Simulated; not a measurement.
# Ge₂NH (singlet): correlated methods under varied settings

What do other methods and options give for Ge₂NH (singlet) at this geometry, and how long do they take?

Program: an electronic-structure code, Gaussian basis. Level of theory: the settings change from run to run. These are calculated values, not measurements.

22 further runs of the same task are left out: 2 for a known fault of the program, 10 that didn't finish, 10 set aside as unsound or not needed. Runs told in other sessions of the task aren't counted.

### Step 1. What is computed

The geometry is a PBE0/def2-TZVP stationary point (not a proven minimum). No spin-orbit coupling is included. The filled d shell of Ge may be among the frozen orbitals whatever the setting's name suggests.

4 atoms, charge 0, spin multiplicity 1.

Atoms are counted from 1 here; the program's logs count them from 0.

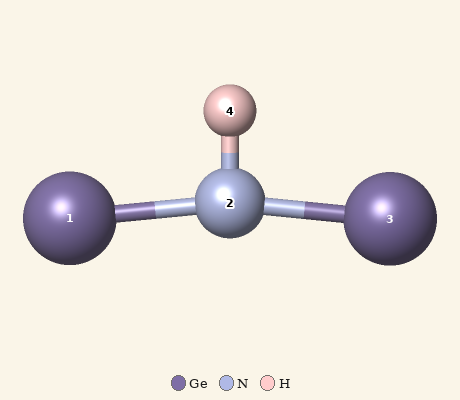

The geometry (germanium purple, nitrogen light blue, hydrogen pink); atoms are numbered from 1 in the order of the file.

As a file:

| atom | x (Å) | y (Å) | z (Å) |
| --- | --- | --- | --- |
| Ge1 | 0.0000 | -0.3523 | 1.8214 |
| N2 | 0.0007 | -0.1722 | 0.0000 |
| Ge3 | 0.0000 | -0.3523 | -1.8214 |
| H4 | -0.0007 | 0.8769 | -0.0001 |

### Step 2. CCSD(T) on RHF/def2-SVP

Input file in.yaml:

```yaml
crystal:
  periodic: [false, false, false]
  atoms:
    - {symbol: Ge, position_ang: [-0.000028, -0.352334, 1.821429]}
    - {symbol: N, position_ang: [0.000727, -0.172227, 0.000023]}
    - {symbol: Ge, position_ang: [-0.000028, -0.352335, -1.821391]}
    - {symbol: H, position_ang: [-0.000672, 0.876896, -0.000060]}
basis:
  gaussian: {orbitals: def2-SVP}
magnetization: {spin_polarized: false}
correlation: {method: ccsd_t, electrons: outside_noble_gas}
accuracy: high
```

Started as:

```console
$ dft run in.yaml --threads 1 --pin off --events-out ev --progress --plain --max-ram 2393MiB
```

What it wrote, shortened:

```text
Functional definition: HF
  name "HF"
  cite "Fock, Z. Phys. 61, 126 (1930) doi:10.1007/BF01340294"
  parent pbe
[...]
1574 factors; integrals over basis functions are off by at most 5.2e-9 eV
[...]
mean field -114425.83696094 eV, -4205.0719476966 hartree, gradient 2.8e-8 eV, S^2 0.000000; 17 other end points of the search recorded, 0 dependent functions left out; unrestricted orbitals would lower it
[...]
determinant -114425.83696094 eV, -4205.0719476966 hartree, with singles and doubles -114435.74556026 eV, -4205.4360820052 hartree
determinant -114425.83663265 eV, -4205.0719356322 hartree, with singles and doubles -114435.73526406 eV, -4205.4357036271 hartree
determinant -114425.83619113 eV, -4205.0719194064 hartree, with singles and doubles -114435.64865235 eV, -4205.4325207052 hartree
determinant -114425.82302089 eV, -4205.0714354092 hartree, with singles and doubles -114436.15597330 eV, -4205.4511644065 hartree
determinant -114424.30513705 eV, -4205.0156542069 hartree, with singles and doubles -114435.02099093 eV, -4205.4094545737 hartree
determinant -114422.76974179 eV, -4204.9592294718 hartree, with singles and doubles -114434.55754723 eV, -4205.3924233316 hartree
determinant -114425.83696094 eV, -4205.0719476966 hartree, with singles and doubles -114435.66455823 eV, -4205.4331052354 hartree
determinant -114425.83663265 eV, -4205.0719356322 hartree, with singles and doubles -114435.66291804 eV, -4205.4330449598 hartree
determinant -114425.83619113 eV, -4205.0719194064 hartree, with singles and doubles -114435.64918081 eV, -4205.4325401258 hartree
determinant -114425.82302089 eV, -4205.0714354092 hartree, with singles and doubles -114436.15902343 eV, -4205.4512764966 hartree
[...]
unrestricted determinant -114427.93769778 eV, -4205.1491483514 hartree, S^2 1.0110
29 core orbitals not correlated: weight in the atoms' cores, before any rotation towards them, 0.997 or more for the frozen orbitals, at most 0.004 for the correlated occupied ones
reference -114425.82301963 eV, -4205.0714353629 hartree; 7, 7 occupied and 47, 47 virtual orbitals, 1574 factors
second order -9.58302923 eV of doubles, -0.00000000 eV of singles
cycle   1  -9.43108035 eV  change   -9.4e-1 eV  update   1.3e-1
[...]
cycle  34  -10.33600428 eV  change   8.5e-11 eV  update  6.5e-10
perturbative correction -0.75554843 eV, -0.0277658928 hartree
WARN: these amplitudes may be one of several solutions (largest doubles amplitude 0.48, level shift 2.80 eV)
Total energy: -114436.91457234 eV, -4205.4790424070 hartree
```

Wall time 94 s (1 thread of Arm Neoverse V1, shared host); peak memory 0.51 GiB.

From the report: correlation -11.0916 eV; T1 0.025; largest double amplitude 0.48. The report flags that the cluster equations may have other roots.

### Step 3. HF/6-31G

Edit in.yaml of step 2 so:

```diff
@@ -8,5 +8,6 @@
 basis:
-  gaussian: {orbitals: def2-SVP}
-magnetization: {spin_polarized: false}
-correlation: {method: ccsd_t, electrons: outside_noble_gas}
-accuracy: high
+  gaussian: {orbitals: 6-31G}
+magnetization: {spin_polarized: true, initial_magnetization: 0}
+hamiltonian: {xc: hf}
+scf: {lower_state_search: light}
+output: {orbitals: {seedname: orbitals}}
```

Launched as before.

What it wrote, shortened:

```text
Functional definition: HF
  name "HF"
  cite "Fock, Z. Phys. 61, 126 (1930) doi:10.1007/BF01340294"
  parent pbe
[...]
666 factors; integrals over basis functions are off by at most 4.8e-4 eV
[...]
mean field -114424.74869437 eV, -4205.0319546378 hartree, gradient 1.4e-5 eV, S^2 0.992667; 7 other end points of the search recorded, 0 dependent functions left out
reference -114424.74869437 eV, -4205.0319546378 hartree; 36, 36 occupied and 33, 33 virtual orbitals, 666 factors
Total energy: -114424.74869437 eV, -4205.0319546378 hartree
```

It took 15 s on 1 thread of Arm Neoverse V1, shared host.

From the report: ⟨S²⟩ of the determinant 0.993 (pure singlet: 0.00). The determinant of HF (⟨S²⟩ 0.99) is far from a pure spin state, so its energy mixes those of several spin states; that is harmless only where they are near-degenerate.

### Step 4. NEVPT2(4,5)/6-31G

Edit in.yaml of step 3 so:

```diff
@@ -9,5 +9,3 @@
   gaussian: {orbitals: 6-31G}
-magnetization: {spin_polarized: true, initial_magnetization: 0}
-hamiltonian: {xc: hf}
-scf: {lower_state_search: light}
-output: {orbitals: {seedname: orbitals}}
+correlation: {method: sc_nevpt2, electrons: outside_noble_gas, active_space: {window: {electrons: 4, orbitals: 5}}}
+output: {forces: true}
```

Same command.

What it wrote, shortened:

```text
Functional definition: HF
  name "HF"
  cite "Fock, Z. Phys. 61, 126 (1930) doi:10.1007/BF01340294"
  parent pbe
[...]
666 factors; integrals over basis functions are off by at most 4.8e-4 eV
[...]
mean field -114422.78338771 eV, -4204.9597309501 hartree, gradient 3.9e-9 eV, S^2 0.000000; 9 other end points of the search recorded, 0 dependent functions left out; unrestricted orbitals would lower it
reference -114422.78338771 eV, -4204.9597309501 hartree; 36, 36 occupied and 33, 33 virtual orbitals, 666 factors
state -114425.33704678 eV, -4205.0535761899 hartree
state -114425.33704678 eV, -4205.0535761899 hartree; corrected -114429.82782266 eV, -4205.2186091597 hartree
state -114425.17068338 eV, -4205.0474624477 hartree
state -114425.17068338 eV, -4205.0474624477 hartree; corrected -114429.75501033 eV, -4205.2159333557 hartree
state -114425.33704678 eV, -4205.0535761899 hartree; corrected -114429.82782266 eV, -4205.2186091597 hartree
state -114425.18431238 eV, -4205.0479633042 hartree
state -114425.18431238 eV, -4205.0479633042 hartree; corrected -114429.72196616 eV, -4205.2147190052 hartree
state -114425.33704678 eV, -4205.0535761899 hartree; corrected -114429.82782266 eV, -4205.2186091597 hartree
[...]
Total energy: -114429.82782266 eV, -4205.2186091597 hartree
Atom 0 at    -0.000028    -0.352334     1.821429 Å, force     0.000963    -1.032494     1.509535 eV/Å
Atom 1 at     0.000727    -0.172227     0.000023 Å, force    -0.003309     1.740601    -0.000209 eV/Å
Atom 2 at    -0.000028    -0.352335    -1.821391 Å, force     0.000963    -1.032839    -1.509852 eV/Å
Atom 3 at    -0.000672     0.876896    -0.000060 Å, force     0.001384     0.324732     0.000526 eV/Å
Dipole moment:    -0.000339     0.167039    -0.000012 e Å
```

Run time: 41 s. Hardware: 1 thread of Arm Neoverse V1, shared host.

From the report: 100 determinants; active occupations 1.98, 1.26, 0.74, 0.02, 0.00.

### Step 5. CCSD on UHF/cc-pVDZ

Edit in.yaml of step 4 so:

```diff
@@ -8,4 +8,5 @@
 basis:
-  gaussian: {orbitals: 6-31G}
-correlation: {method: sc_nevpt2, electrons: outside_noble_gas, active_space: {window: {electrons: 4, orbitals: 5}}}
+  gaussian: {orbitals: cc-pVDZ}
+magnetization: {spin_polarized: true, initial_magnetization: 0}
+correlation: {method: ccsd, electrons: outside_noble_gas}
 output: {forces: true}
```

Same command.

What it wrote, shortened:

```text
Functional definition: HF
  name "HF"
  cite "Fock, Z. Phys. 61, 126 (1930) doi:10.1007/BF01340294"
  parent pbe
[...]
839 factors; integrals over basis functions are off by at most 1.6e-3 eV
[...]
mean field -114441.81610145 eV, -4205.6591702791 hartree, gradient 1.8e-6 eV, S^2 1.009916; 25 other end points of the search recorded, 0 dependent functions left out
determinant -114441.81610145 eV, -4205.6591702791 hartree, with singles and doubles -114450.42119796 eV, -4205.9754017432 hartree
determinant -114441.48324275 eV, -4205.6469379478 hartree, with singles and doubles -114450.14172775 eV, -4205.9651314024 hartree
determinant -114441.48318866 eV, -4205.6469359600 hartree, with singles and doubles -114450.14168538 eV, -4205.9651298455 hartree
determinant -114440.94529320 eV, -4205.6271686663 hartree, with singles and doubles -114449.60363411 eV, -4205.9453568258 hartree
[...]
reference -114441.81610145 eV, -4205.6591702791 hartree; 7, 7 occupied and 37, 37 virtual orbitals, 839 factors
second order -7.84096263 eV of doubles, -0.00000000 eV of singles
cycle   1  -8.60610156 eV  change    1.9e-7 eV  update   3.6e-6
[...]
cycle  12  -8.60609845 eV  change   -2.0e-8 eV  update   1.0e-7
WARN: the results are in doubt because among natural orbitals the method converges to other amplitudes
[...]
Total energy: -114450.42219990 eV, -4205.9754385638 hartree
Atom 0 at    -0.000028    -0.352334     1.821429 Å, force     0.000344    -0.719063     1.227804 eV/Å
Atom 1 at     0.000727    -0.172227     0.000023 Å, force    -0.002262     1.753300    -0.000372 eV/Å
Atom 2 at    -0.000028    -0.352335    -1.821391 Å, force     0.000344    -0.719294    -1.227855 eV/Å
Atom 3 at    -0.000672     0.876896    -0.000060 Å, force     0.001574    -0.314943     0.000423 eV/Å
Dipole moment:    -0.000284     0.175310    -0.000009 e Å
In doubt: among natural orbitals the method converges to other amplitudes
```

Run time: 98 s. Hardware: 1 thread of Arm Neoverse V1, shared host.

From the report: ⟨S²⟩ of the determinant 1.010 (pure singlet: 0.00); correlation -8.6061 eV; T1 0.023; largest double amplitude 0.05. The determinant of CCSD (⟨S²⟩ 1.01) is far from a pure spin state, so its energy mixes those of several spin states; that is harmless only where they are near-degenerate. The program marks this result as in doubt; its last lines say why.

### Step 6. The runs in one table

 † marks a result that the program doubts.

```
                    level         correlated  functions   energy (eV)  time
CCSD(T) on RHF/def2-SVP †  outside noble gas         83  -114436.9146  94 s
                 HF/6-31G                            69  -114424.7487  15 s
        NEVPT2(4,5)/6-31G  outside noble gas         69  -114429.8278  41 s
    CCSD on UHF/cc-pVDZ †  outside noble gas         73  -114450.4222  98 s
```

### Step 7. What came out

| quantity | value |
| --- | --- |
| runs | 4 |
| quickest | HF/6-31G, 15 s |
| slowest | CCSD on UHF/cc-pVDZ †, 98 s |

What this shows: Total energies in different bases, with other cores or another treatment of relativity can't be set against each other. «valence» and «outside noble gas» are the program's key words; the logs give how many orbitals each freezes, and for Ga to Kr the 3d shell needn't follow the word's plain sense. CCSD on UHF/cc-pVDZ † took 6 times as long as HF/6-31G; the jobs differ in more than the method.
